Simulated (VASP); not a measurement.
# Which magnetic order does EuAl2Ge2 take?, part 4 of 4

Wanted: the lowest of several collinear orders of EuAl2Ge2. The start is a cell from a database of measured crystal structures.

VASP 6.6.1, plane waves and PAW; the level of theory is named at each step.

Still holding for the runs below: The cell holds one magnetic atom, so no antiferromagnetic order fits into it. The k-mesh is coarse for a metal. DFT+U on an f shell has many metastable occupations, and no search among them was made.

So far. Step 2 (Magnetic order, 5 atoms, start order ferro): The largest moment at the end is 6.72 μB, and the moments of the cell sum to 7.02 μB. Step 3 (Magnetic order, 10 atoms, start order antiferro …): The largest moment at the end is 6.73 μB, and the moments of the cell sum to 0.00 μB.

### 4. Spin-orbit coupling (continued)

Level of this step: PBE, DFT+U (Eu f 6 eV), spin-orbit coupling, spin-polarised from a ferromagnetic start; plane waves and PAW (Eu, Al, Ge_d) (VASP).

Orbital moment by atom:

| atom | x (μB) | y (μB) | z (μB) | size |
| --- | --- | --- | --- | --- |
| Eu1 | 0.0000 | 0.0000 | -0.0300 | 0.0300 |
| Al2 | 0.0000 | 0.0000 | 0.0000 | 0.0000 |
| Al3 | 0.0000 | 0.0000 | 0.0000 | 0.0000 |
| Ge4 | 0.0000 | 0.0000 | 0.0000 | 0.0000 |
| Ge5 | 0.0000 | 0.0000 | 0.0000 | 0.0000 |

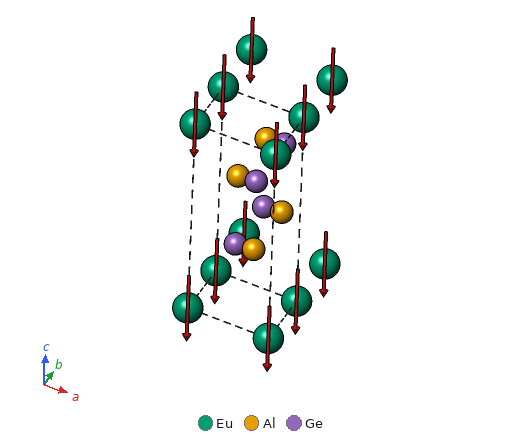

Orbital moment as arrows, the longest 0.03 μB. 1×2×1 cells are drawn. Some periodic images of atoms are drawn too.

On-site spin-orbit energy by atom:

| atom | on-site spin-orbit energy (eV) |
| --- | --- |
| Eu1 | -1.11 |
| Al2 | 0.00 |
| Al3 | 0.00 |
| Ge4 | -0.02 |
| Ge5 | -0.02 |

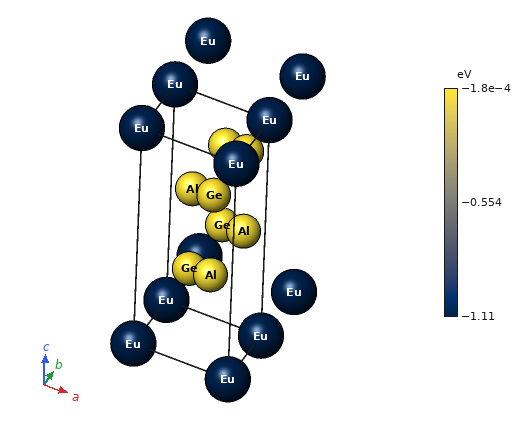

Atoms coloured by on-site spin-orbit energy. 1×2×1 cells are drawn. Some periodic images of atoms are drawn too.

Force by atom:

| atom | x (eV/Å) | y (eV/Å) | z (eV/Å) | size |
| --- | --- | --- | --- | --- |
| Eu1 | 0.000 | 0.000 | 0.000 | 0.000 |
| Al2 | 0.000 | 0.000 | -0.403 | 0.403 |
| Al3 | 0.000 | 0.000 | 0.403 | 0.403 |
| Ge4 | 0.000 | 0.000 | 0.023 | 0.023 |
| Ge5 | 0.000 | 0.000 | -0.023 | 0.023 |

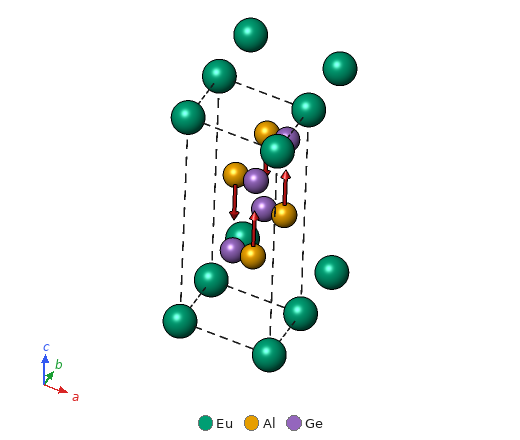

Force as arrows, the longest 0.403 eV/Å. 1×2×1 cells are drawn. Some periodic images of atoms are drawn too.

Spin moments are printed in the frame of SAXIS, so no table in Cartesian axes is made from them.

Energy at zero smearing: -29.85087 eV.

### 5. Spin-orbit coupling

INCAR

```
SYSTEM = EuAl2Ge2
PREC = Accurate
ENCUT = 420
EDIFF = 1E-07
NELM = 150
ISMEAR = -1
SIGMA = 0.05
LREAL = .FALSE.
ALGO = Normal
GGA = PE
LNONCOLLINEAR = .TRUE.
MAGMOM = 0 0 6.725 0 0 -0.006 0 0 -0.006 0 0 -0.026 0 0 -0.026
NBANDS = 62
GGA_COMPAT = .FALSE.
LASPH = .TRUE.
LSORBIT = .TRUE.
LORBMOM = .TRUE.
ISYM = -1
LDAU = .TRUE.
LDAUTYPE = 2
LDAUL = 3 -1 -1
LDAUU = 6 0 0
LDAUJ = 0 0 0
LDAUPRINT = 1
LMAXMIX = 6
AMIX = 0.2
BMIX = 1E-04
AMIX_MAG = 0.8
BMIX_MAG = 1E-04
LORBIT = 11
LWAVE = .FALSE.
LCHARG = .FALSE.
KPAR = 4
SAXIS = -1 0 0
ISIF = 0
```

POSCAR

```
EuAl2Ge2
1.0
    4.2140000000      0.0000000000      0.0000000000
   -2.1070000000      3.6494310515      0.0000000000
    0.0000000000      0.0000000000      7.3200000000
Eu Al Ge
1 2 2
Direct
    0.0000000000      0.0000000000      0.0000000000
    0.3333333333      0.6666666667      0.6383000000
    0.6666666667      0.3333333333      0.3617000000
    0.3333333333      0.6666666667      0.2684000000
    0.6666666667      0.3333333333      0.7316000000
```

KPOINTS

```
Automatic mesh
0
Gamma
8 8 4
0 0 0
```

PAW data sets: Eu, Al and Ge_d (PBE family, release 64).

Started as:

```console
> mpirun -np 4 vasp_ncl
```

Log:

```text
[... set-up lines as in an earlier step ...]
 entering main loop
       N       E                     dE             d eps       ncg     rms          rms(c)
DAV:   1     0.520381546015E+03    0.52038E+03   -0.18256E+04 42312   0.468E+03
DAV:   2     0.132782994443E+03   -0.38760E+03   -0.36582E+03 44280   0.115E+03
DAV:   3    -0.251481211957E+01   -0.13530E+03   -0.13111E+03 42504   0.308E+02
DAV:   4    -0.209246952569E+02   -0.18410E+02   -0.18151E+02 52158   0.122E+02
[...]
DAV:  19    -0.298548651376E+02   -0.87573E-05   -0.67090E-04 44040   0.202E-01    0.612E-02
DAV:  20    -0.298548709305E+02   -0.57929E-05   -0.34944E-04 50238   0.168E-01    0.541E-02
DAV:  21    -0.298548890762E+02   -0.18146E-04   -0.20471E-04 53324   0.105E-01    0.806E-02
 hard stop encountered!  aborting job ...
 -----------------------------------------------------------------------------
|                                                                             |
|           W    W    AA    RRRRR   N    N  II  N    N   GGGG   !!!           |
|           W    W   A  A   R    R  NN   N  II  NN   N  G    G  !!!           |
|           W    W  A    A  R    R  N N  N  II  N N  N  G       !!!           |
|           W WW W  AAAAAA  RRRRR   N  N N  II  N  N N  G  GGG   !            |
|           WW  WW  A    A  R   R   N   NN  II  N   NN  G    G                |
|           W    W  A    A  R    R  N    N  II  N    N   GGGG   !!!           |
|                                                                             |
|     The electronic self-consistency was not achieved in the given           |
|     number of steps (NELM). The forces and other quantities evaluated       |
|     might not be reliable so examine the results carefully. If you find     |
|     spurious results, we suggest increasing NELM, if you were close to      |
|     convergence or switching to a different ALGO or adjusting the           |
|     density mixing parameters otherwise.                                    |
|                                                                             |
 -----------------------------------------------------------------------------

 soft stop encountered!  aborting job ...
```

The job ended after 20 min (4 MPI ranks of AMD EPYC 7R43, shared host).

The run was stopped at its time limit, and its numbers are not used.

### 6. Summary

This step: collinear magnetic orders, PBE, DFT+U (Eu f 6 eV); plane waves and PAW (VASP 6.6.1).

This step runs nothing: it gathers the runs above.

This step gave:

- mean moment in the lowest run: 6.725 μB

Orders, by row:

| order | signs | energy above the lowest (meV/magnetic atom) | total moment (μB) | mean moment on carriers (μB) | gap on the mesh (eV) | signs at the end, of the atoms given a moment |
| --- | --- | --- | --- | --- | --- | --- |
| ferro | + | 0 | 7.016 | 6.725 | 0 | + |
| antiferro q=(0,1/2,0) | +- | 3.11 | 0 | 6.727 | 0 | +- |

### 7. Summary of results

```
lowest order                  : fm
mean moment in the lowest run : 6.72 μB
```

**Reading.** The lowest run started as ferro and holds 6.72 μB on average over the atoms that were given a moment; the next state, from antiferro q=(0,1/2,0), lies 3.1 meV a magnetic atom higher. It ends with the signs + and a net moment of 7.02 μB a cell: all moments parallel. Only these collinear orders were tried, and their comparison leaves spin-orbit coupling out.

[Lines on the potential files, build, host, timing and source positions are cut from VASP's logs without a mark.]

[Logs are printed without paths, hosts, clocks, repeated set-up lines and the standing remarks that a program may print on its own settings, such as how far it seeks lower states.]

[Hosts, paths, dates, database ids (printed as entryN), source tags and the programs' standing remarks are cut or masked in the printed files.]

[Runs that stopped without an error message from VASP are left out.]

[In band tables of VASP the shares of atoms and orbitals are scaled to a sum of 1 inside the atoms' spheres.]
